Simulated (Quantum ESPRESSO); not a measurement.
## LaCrGe3: parallel and opposed starts

Aim: find out which collinear order of LaCrGe3 costs least.

Main program and level: Quantum ESPRESSO 7.5; PBE; plane waves with GBRV 1.5 PBE potentials, no spin-orbit coupling.

**What experiment says.**

“Magnetic and structural properties of the intermetallic Ce(1-x)LaxCrGe3 series of compounds” (2021, arxiv:2109.07366) reports for LaCrGe3, hexagonal perovskite, by neutron powder diffraction (arc-melted, annealed polycrystal, 5 K): moment (ordered Cr moment along c) 1.4 ± 0.05 μB.

This is a report of a sequence of runs, with most program output left out.

## Step 1: Starting point

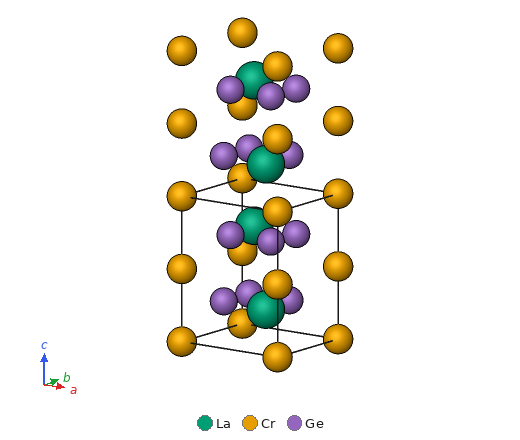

The starting structure, seen slightly off an axis (lanthanum teal, chromium orange, germanium purple). 1×1×2 cells are drawn. Some periodic images of atoms are drawn too.

The cell comes from the Crystallography Open Database.

## Step 2: Run 1, typed as ferro ++

The signs are those of the starting moments on the seeded atoms, the atoms that are given a moment.

Input file pw.in:

```
&CONTROL
  calculation = 'scf'
  prefix = 'pwscf'
  outdir = './tmp'
  pseudo_dir = './pseudo'
  disk_io = 'nowf'
/
&SYSTEM
  ibrav = 0
  celldm(1) = 8
  nat = 10
  ntyp = 3
  ecutwfc = 40
  ecutrho = 280
  nbnd = 86
  occupations = 'smearing'
  smearing = 'fd'
  degauss = 0.00367493
  nspin = 2
  starting_magnetization(1) = 0
  starting_magnetization(2) = 0.1786
  starting_magnetization(3) = 0
/
&ELECTRONS
  conv_thr = 2d-08
  electron_maxstep = 150
  mixing_beta = 0.3
/
ATOMIC_SPECIES
La    138.9055 la_pbe_v1.uspp.F.UPF
Cr     51.9961 cr_pbe_v1.5.uspp.F.UPF
Ge     72.6300 ge_pbe_v1.4.uspp.F.UPF
CELL_PARAMETERS alat
   1.4646322328912    0.0000000000000    0.0000000000000
  -0.7323161164456    1.2684087208794    0.0000000000000
   0.0000000000000    0.0000000000000    1.3620201043240
ATOMIC_POSITIONS crystal
La      0.3333333333    0.6666666667    0.7500000000
La      0.6666666667    0.3333333333    0.2500000000
Cr      0.0000000000    0.0000000000    0.0000000000
Cr      0.0000000000    0.0000000000    0.5000000000
Ge      0.1933500000    0.3867000000    0.2500000000
Ge      0.8066500000    0.1933500000    0.7500000000
Ge      0.6133000000    0.8066500000    0.2500000000
Ge      0.8066500000    0.6133000000    0.7500000000
Ge      0.1933500000    0.8066500000    0.2500000000
Ge      0.3867000000    0.1933500000    0.7500000000
K_POINTS automatic
6 6 6 0 0 0
```

Launch:

```sh
$ OMP_NUM_THREADS=1 mpirun -n 4 pw.x -nk 4 -in pw.in > pw.out
```

Run time: 3.3 min. Hardware: 4 MPI ranks of Intel Xeon 6975P-C (Granite Rapids), shared host; peak memory 1.8 GiB; 13 min of CPU time.

Spin moment in the atom's sphere by atom:

| atom | spin moment in the atom's sphere (μB) |
| --- | --- |
| La1 | -0.06 |
| La2 | -0.06 |
| Cr3 | 1.59 |
| Cr4 | 1.59 |
| Ge5 | -0.04 |
| Ge6 | -0.04 |
| Ge7 | -0.04 |
| Ge8 | -0.04 |
| Ge9 | -0.04 |
| Ge10 | -0.04 |

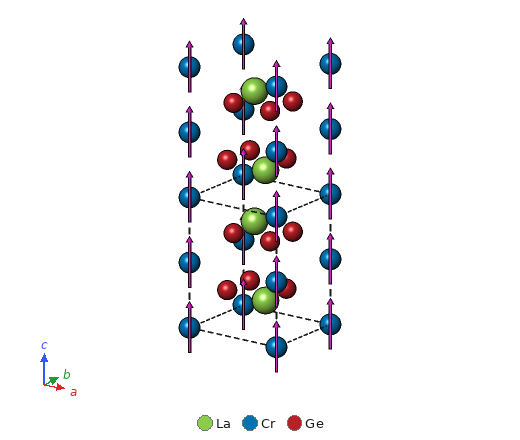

Spin moment in the atom's sphere as arrows, the longest 1.59 μB. Up and down stand for the sign. Arrows give size and sign along the axis of quantisation, drawn up and down the page. 1×1×2 cells are drawn. Some periodic images of atoms are drawn too.

Read from the output:

```yaml
smearing_term_ts: 0.03662 eV
magnetization: 2.761 μB
absolute_magnetization: 4.238 μB
final_state: ferromagnetic
```

## Step 3: Run 2, typed as antiferro +−

Changes to pw.in since step 2:

```diff
@@ -11,6 +11,6 @@
   nat = 10
-  ntyp = 3
+  ntyp = 4
   ecutwfc = 40
   ecutrho = 280
-  nbnd = 86
+  nbnd = 83
   occupations = 'smearing'
@@ -21,3 +21,4 @@
   starting_magnetization(2) = 0.1786
-  starting_magnetization(3) = 0
+  starting_magnetization(3) = -0.1786
+  starting_magnetization(4) = 0
 /
@@ -30,3 +31,4 @@
 La    138.9055 la_pbe_v1.uspp.F.UPF
-Cr     51.9961 cr_pbe_v1.5.uspp.F.UPF
+Cr1    51.9961 cr_pbe_v1.5.uspp.F.UPF
+Cr2    51.9961 cr_pbe_v1.5.uspp.F.UPF
 Ge     72.6300 ge_pbe_v1.4.uspp.F.UPF
@@ -39,4 +41,4 @@
 La      0.6666666667    0.3333333333    0.2500000000
-Cr      0.0000000000    0.0000000000    0.0000000000
-Cr      0.0000000000    0.0000000000    0.5000000000
+Cr1     0.0000000000    0.0000000000    0.0000000000
+Cr2     0.0000000000    0.0000000000    0.5000000000
 Ge      0.1933500000    0.3867000000    0.2500000000
```

Wall time 6.4 min (4 MPI ranks); peak memory 1.9 GiB; 26 min of CPU time.

Spin moment in the atom's sphere by atom:

| atom | spin moment in the atom's sphere (μB) |
| --- | --- |
| La1 | 0.00 |
| La2 | 0.00 |
| Cr3 | 1.77 |
| Cr4 | -1.77 |
| Ge5 | 0.00 |
| Ge6 | 0.00 |
| Ge7 | 0.00 |
| Ge8 | 0.00 |
| Ge9 | 0.00 |
| Ge10 | 0.00 |

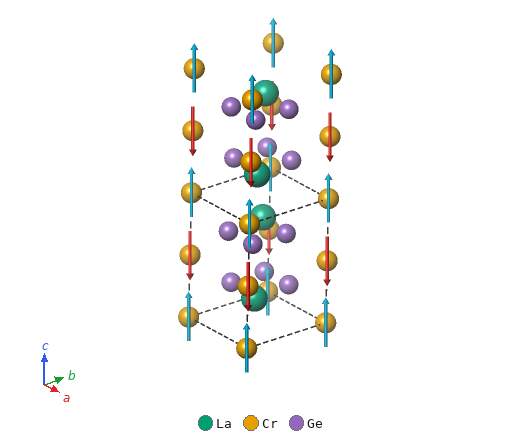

Spin moment in the atom's sphere as arrows, the longest 1.77 μB. Up and down stand for the sign. Arrows give size and sign along the axis of quantisation, drawn up and down the page. The two directions have two colours. 1×1×2 cells are drawn. Some periodic images of atoms are drawn too.

Read from the output:

```
smearing term TS       : 0.05432 eV
magnetization          : 0 μB
absolute magnetization : 4.428 μB
final state            : antiferromagnetic
```

## Step 4: Start 3: no spin polarisation

Changes to pw.in since step 3:

```diff
@@ -11,3 +11,3 @@
   nat = 10
-  ntyp = 4
+  ntyp = 3
   ecutwfc = 40
@@ -18,7 +18,2 @@
   degauss = 0.00367493
-  nspin = 2
-  starting_magnetization(1) = 0
-  starting_magnetization(2) = 0.1786
-  starting_magnetization(3) = -0.1786
-  starting_magnetization(4) = 0
 /
@@ -31,4 +26,3 @@
 La    138.9055 la_pbe_v1.uspp.F.UPF
-Cr1    51.9961 cr_pbe_v1.5.uspp.F.UPF
-Cr2    51.9961 cr_pbe_v1.5.uspp.F.UPF
+Cr     51.9961 cr_pbe_v1.5.uspp.F.UPF
 Ge     72.6300 ge_pbe_v1.4.uspp.F.UPF
@@ -41,4 +35,4 @@
 La      0.6666666667    0.3333333333    0.2500000000
-Cr1     0.0000000000    0.0000000000    0.0000000000
-Cr2     0.0000000000    0.0000000000    0.5000000000
+Cr      0.0000000000    0.0000000000    0.0000000000
+Cr      0.0000000000    0.0000000000    0.5000000000
 Ge      0.1933500000    0.3867000000    0.2500000000
```

Run time: 86 s. Hardware: 4 MPI ranks; peak memory 1.3 GiB.

Read from the output:

```yaml
smearing_term_ts: 0.06462 eV
final_state: non-magnetic (no spin polarisation)
```

## Step 5: An input with a fault

One input was spoiled on purpose, to see how the program answers.

Changes to pw.in since step 4:

```diff
@@ -9,3 +9,2 @@
   ibrav = 0
-  celldm(1) = 8
   nat = 10
@@ -14,6 +13,10 @@
   ecutrho = 280
-  nbnd = 83
+  nbnd = 86
   occupations = 'smearing'
   smearing = 'fd'
-  degauss = 0.00367493
+  degauss = 0.5
+  nspin = 2
+  starting_magnetization(1) = 0
+  starting_magnetization(2) = 0.1786
+  starting_magnetization(3) = 0
 /
@@ -21,3 +24,3 @@
   conv_thr = 2d-08
-  electron_maxstep = 150
+  electron_maxstep = 60
   mixing_beta = 0.3
@@ -28,6 +31,6 @@
 Ge     72.6300 ge_pbe_v1.4.uspp.F.UPF
-CELL_PARAMETERS alat
-   1.4646322328912    0.0000000000000    0.0000000000000
-  -0.7323161164456    1.2684087208794    0.0000000000000
-   0.0000000000000    0.0000000000000    1.3620201043240
+CELL_PARAMETERS angstrom
+   6.2004000000    0.0000000000    0.0000000000
+  -3.1002000000    5.3697039136    0.0000000000
+   0.0000000000    0.0000000000    5.7660000000
 ATOMIC_POSITIONS crystal
```

Elapsed: 3.9 min, on 4 MPI ranks; peak memory 1.9 GiB; 15 min of CPU time.

Convergence was reached, yet the input spoils the result.

The fault in the input: a smearing width of 0.5 Ry, which is 6.8 eV.

Side by side:

| quantity | this run | same start on sound input | difference |
| --- | --- | --- | --- |
| largest moment (μB) | 0 | 1.5857 | -1.59 |
| magnetization (μB) | 0 | 2.761 | -2.76 |
| absolute magnetization (μB) | 0 | 4.238 | -4.24 |

The two runs differ clearly in the largest moment: 0 μB against 1.59 μB.

## Step 6: Energies of the orders

An order is kept where moments of 0.15 μB or more survive with the typed signs; meshes match where a doubled cell samples the same k points as the first cell.

Orders:

| start | final state | typed order kept | energy over the lowest (meV a seeded atom) | largest site moment (μB) | net moment (μB a cell of the first run) | mesh matched | CPU time (s) |
| --- | --- | --- | --- | --- | --- | --- | --- |
| ferro ++ | ferromagnetic | yes | 0 | 1.586 | 2.761 | yes | 781.5 |
| antiferro +- | antiferromagnetic | yes | 83.72 | 1.773 | 9.41e-4 | yes | 1545 |
| no spin polarisation | non-magnetic | - | 201.2 | 0 | 0 | yes | 343.3 |

## Step 7: What came out

- lowest state found: ferromagnetic (from ferro ++)
- largest site moment: 1.59 μB
- next state with moments: antiferromagnetic, 83.7 meV a seeded atom higher
- state without moments: 201 meV a seeded atom higher

What this shows: This is the lowest of 3 collinear or spinless starts, no proof of the ground state. A computed site moment is spin alone and hangs on the region that is counted: the program's spheres do not touch and miss the tail of the moment. Measured moments hold any orbital part as well, and belong to the order of the sample, which need not be the order of this run.

Computed beside measured:

| quantity | measured | in the sphere |
| --- | --- | --- |
| moment (Cr) (μB) | 1.4 | 1.59 (+13.3 %) |

Measured values from arxiv:2109.07366 (2021).

Verdict: The moment is off by +13.3 %. No cell relaxation is part of this session.

[Logs and program files are shortened in this print: banners, set-up blocks, solver, clock and traceback lines can be left out without a mark of their own.]

[Logs are printed without paths, hosts, clocks, repeated set-up lines and the standing remarks that a program may print on its own settings, such as how far it seeks lower states.]

[Hosts, paths, dates, database ids (printed as entryN), source tags and the programs' standing remarks are cut or masked in the printed files.]

[Where a cell is said to come from a database of computed structures, the database is the Materials Project.]
